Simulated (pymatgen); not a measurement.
# X-ray and neutron powder patterns of ZnGaNO

ZnGaNO, orthorhombic, space group Pmc2₁ (No. 26), with a = 3.270 Å, b = 5.624 Å and c = 5.305 Å (computed by DFT). Both patterns were computed from this one structure by kinematic theory, for Cu Kα₁ radiation (1.5406 Å) and neutrons of 1.494 Å (nuclear scattering alone). The axis d doesn’t depend on the wavelength, so lines of the same planes stand at the same place.

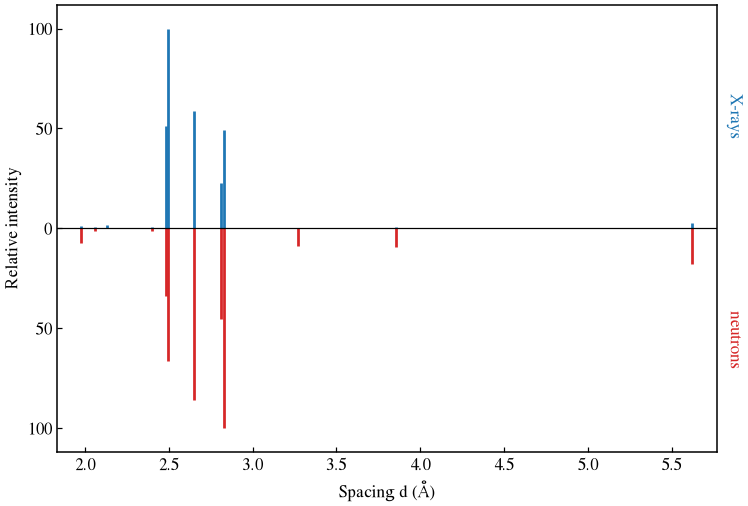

In the range that both cover, (111) (d = 2.495 Å) is the strongest line with X-rays and (110) (d = 2.827 Å) with neutrons. (110) goes from 49 % with X-rays to 100 % with neutrons. (111) goes from 100 % with X-rays to 67 % with neutrons. X-rays scatter from electrons, so Ga with 31 of them outweighs N with 7, and the atoms' scattering falls off towards small d. Neutrons scatter from nuclei, without such a fall-off, and with scattering lengths that have nothing to do with the number of electrons: 7.3 fm for Ga, 5.7 fm for Zn, 5.8 fm for O and 9.4 fm for N. The X-ray pattern was computed with B factors of 0.8 to 1.2 Å², the neutron pattern with B factors of 0.8 to 1.2 Å². Both patterns are scaled to their strongest line in the range shown; lines under about 1 % are missing. The run says nothing on whether this crystal structure is the stable one.

What the underlying runs cost (pymatgen, ZnGaNO), all on 1 thread of Arm Neoverse V2, shared host:

| run | wall time |
| --- | --- |
| X-ray powder pattern | 1.2 s |
| neutron powder pattern | 1.4 s |
